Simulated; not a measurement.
**Ti3AlC(110) (Pm-3m bulk, the cell from a database of computed structures, not from a measurement, 9 atomic planes (those closer than 0.6 Å count as one), 12 Å, Ti-terminated, slab composition Ti7Al2C2): images, spectra and barriers**

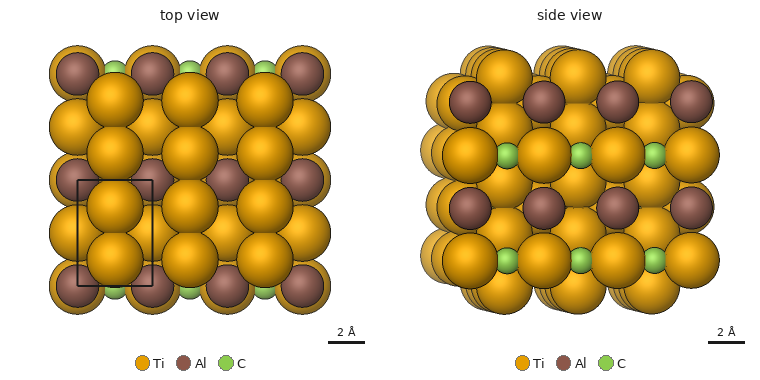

The relaxed structure from above and from the side.

Method: DFT PBE, scalar-relativistic, plane waves, PAW. Cutoff 420 eV, 14 × 10 k-points, Gaussian smearing 0.1 eV, dipole correction. The slab is a cut without reconstruction beyond its cell, at the source's lattice constants, with its lower half held fixed and the rest relaxed. No spin polarisation. The run warns that the functional's potential is rough in the thin density of the vacuum, where the tip is; weak contrasts and barriers may feel it.

Model: Tersoff–Hamann, s-wave tip, no tip–sample forces. Bias windows are sharp sums over the levels of the k mesh.

Input file:

```yaml
crystal:
  lattice:
    - [4.16993733, 0.0, 0.0]
    - [0.0, 5.89718193, 0.0]
    - [0.0, 0.0, 31.7943640999]
  atoms:
    - { symbol: Ti, position: [0.5, 0.75, 0.3145211513] }
    - { symbol: Ti, position: [0.5, 0.25, 0.3145211513] }
    - { symbol: Ti, position: [0.0, 0.0, 0.3608908705] }
    - { symbol: Al, position: [0.0, 0.5, 0.3608908705] }
    - { symbol: C, position: [0.5, 0.0, 0.3608908705] }
    - { symbol: Ti, position: [0.5, 0.25, 0.4072605803] }
    - { symbol: Ti, position: [0.5, 0.75, 0.4072605803] }
    - { symbol: Ti, position: [0.0, 0.5, 0.4536302902] }
    - { symbol: Al, position: [0.0, 0.0, 0.4536302902] }
    - { symbol: C, position: [0.5, 0.5, 0.4536302902] }
    - { symbol: Ti, position: [0.5, 0.7497522919, 0.5002844337] }
    - { symbol: Ti, position: [0.5, 0.2502477081, 0.5002844337] }
    - { symbol: Ti, position: [0.0, 0.0, 0.5474733383] }
    - { symbol: Al, position: [0.0, 0.5, 0.5464957531] }
    - { symbol: C, position: [0.5, 0.0, 0.5467688968] }
    - { symbol: Ti, position: [0.5, 0.2513796009, 0.5933668515] }
    - { symbol: Ti, position: [0.5, 0.7486203991, 0.5933668515] }
    - { symbol: Ti, position: [0.0, 0.5, 0.636747199] }
    - { symbol: Al, position: [0.0, 0.0, 0.641700805] }
    - { symbol: C, position: [0.5, 0.5, 0.6408503959] }
    - { symbol: Ti, position: [0.5, 0.7491394494, 0.683651971] }
    - { symbol: Ti, position: [0.5, 0.2508605506, 0.683651971] }
basis:
  ecutwfc: 420.0
  fft_grid_basis: typed
kpoints:
  mp_grid: { grid: [14, 10, 1] }
hamiltonian:
  xc: pbe
  pseudopotentials: { kind: paw }
scf:
  occupations: { method: gaussian, width: 0.1 }
output:
  forces: true
  eigenvalues: true
  band_densities:
    - { e_range: [-2.0, -1.0] }
    - { e_range: [-1.0, -0.5] }
    - { e_range: [-0.5, -0.25] }
    - { e_range: [-0.25, 0.0] }
    - { e_range: [0.0, 0.25] }
    - { e_range: [0.25, 0.5] }
    - { e_range: [0.5, 1.0] }
    - { e_range: [1.0, 1.5] }
  band_residual_tolerance: 1.0e-05
  write_potential: true
  elf: true
  write_density: true
  volumetric_format: npy
efield:
  axis: 3
  dipole_correction: true
  ramp_width: 0.04
checkpoint:
  read: start.run
  write: ck
  compress: false
  write_wavefunctions: false
  write_every: 100000
```

Launched as:

```sh
dft run input.yaml --threads 2 --pin off --max-ram 4423MiB --backend cpu --events-out ev --progress --plain --runs-dir out
```

This step took 12 min on 2 threads of Intel(R) Xeon(R) Platinum 8259CL CPU @ 2.50GHz (Skylake/Cascade Lake) (shared host), peak memory 3.8 GiB; the relaxation before it isn't counted.

Part 1: Approach curves

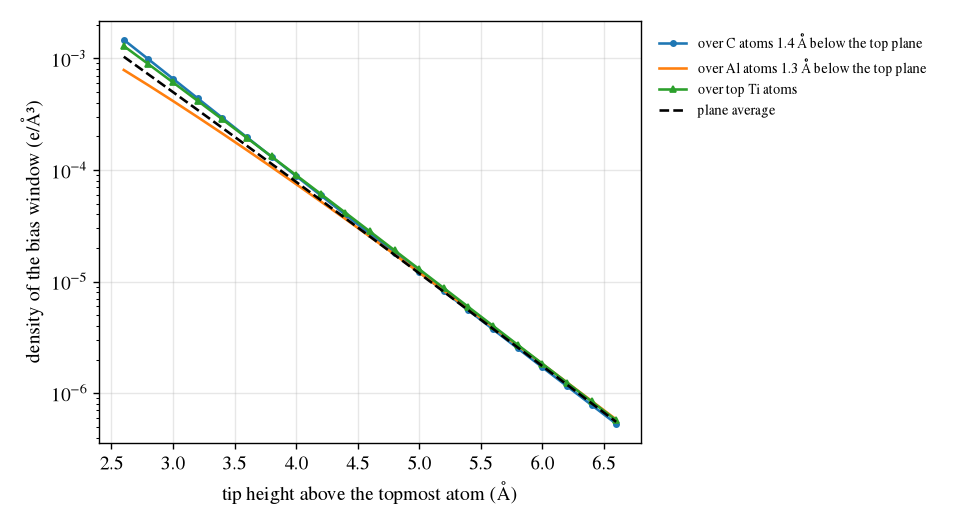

Approach curves over this surface at a sample bias of −0.50 V.

Q: How fast does the current decay, and what apparent barrier height does that imply?

A: Near 4 Å the plane average falls as exp(−1.87 z/Å), a factor of 6.5 per ångström, which gives an apparent barrier of 3.3 eV (0.952 eV Å² times the slope squared). The vacuum level lies 3.28 eV above zero bias. The apparent barrier is close to 3.28 eV. At 4 Å the 0.25 eV of states nearest the highest filled state carry 90 % of the density.

Part 2: States by depth

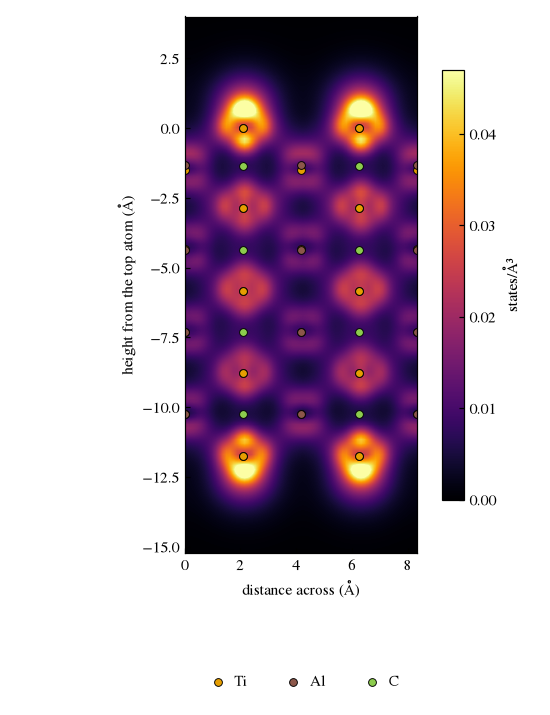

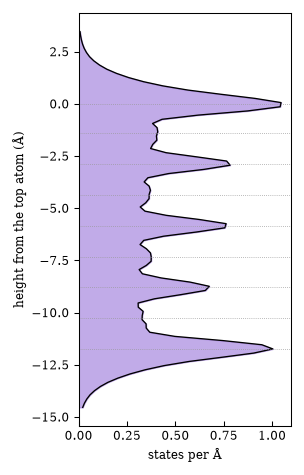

Density of all states between +0.25 and +0.50 eV (zero: the Fermi level) of this surface: side view, averaged along the second cell vector, and the full density summed over planes, the part near the nuclei included (dotted lines mark the atomic planes).

The first picture shows the smooth PAW orbitals' density alone, which lacks about 31 % of these states' charge, near the nuclei; the shares below count all of it.

Q: How is this energy window spread over the atomic planes?

A: The window holds 7.5 states per cell. Shares by plane (space cut midway between planes), top to bottom: Ti (2 atoms) 21 %, TiAlC 7 %, Ti (2 atoms) 11 %, TiAlC 7 %, Ti (2 atoms) 11 %, TiAlC 7 %, Ti (2 atoms) 10 %, TiAlC 7 %, Ti (2 atoms) 19 %; the outer planes' shares include the vacuum, and density in a gap between layers is shared out between the planes on either side. The outer planes of both faces hold more than their share.

Part 3: Bias series

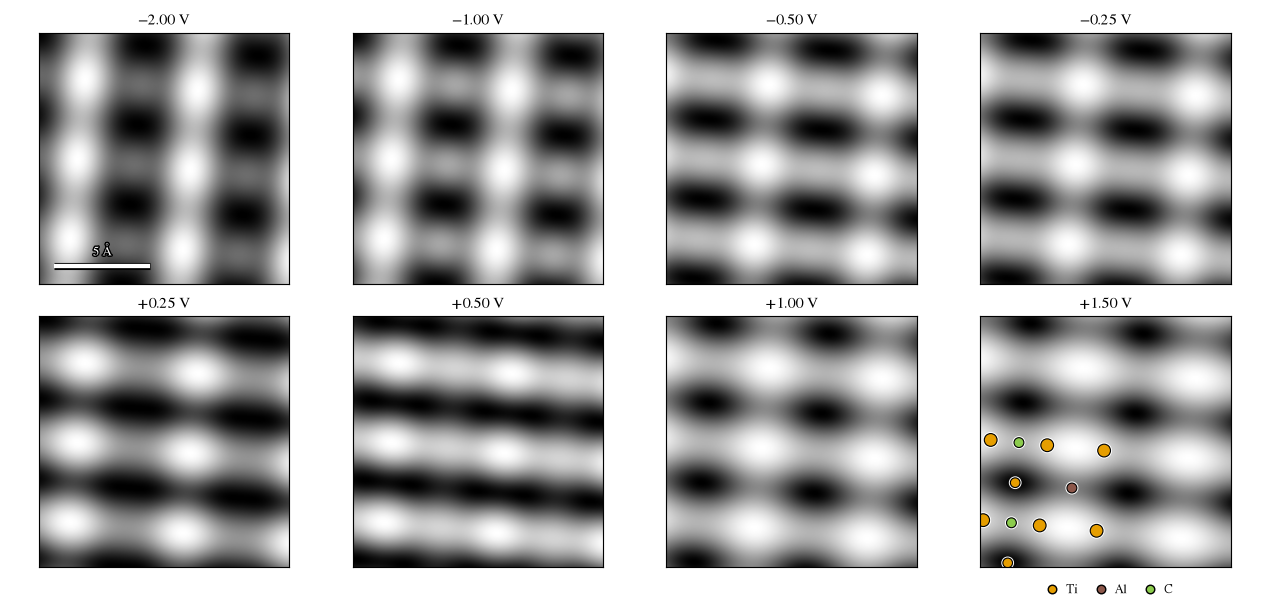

Constant-current images of this surface at 8 sample biases, each on its own colour scale; the last has the atoms seen from above drawn over one corner (deeper ones smaller).

Q: How do the images change with bias?

A:
```csv
bias,set point (e/Å³),corrugation,brightest over
−2.00 V,1.5 × 10⁻⁴,17 pm,C atoms 1.4 Å below the top plane
−1.00 V,1.2 × 10⁻⁴,20 pm,C atoms 1.4 Å below the top plane
−0.50 V,7.8 × 10⁻⁵,36 pm,points 1.5 Å to the side of the top Ti atoms
−0.25 V,7.0 × 10⁻⁵,44 pm,points 1.5 Å to the side of the top Ti atoms
+0.25 V,2.6 × 10⁻⁴,33 pm,C atoms 1.4 Å below the top plane
+0.50 V,3.7 × 10⁻⁴,29 pm,C atoms 1.4 Å below the top plane
+1.00 V,6.1 × 10⁻⁴,47 pm,points 1.5 Å to the side of the top Ti atoms
+1.50 V,8.7 × 10⁻⁴,56 pm,points 1.5 Å to the side of the top Ti atoms
```

The slab has states at the Fermi level, so this model gives a current down to small biases. Its work function (top face) is 3.28 eV.
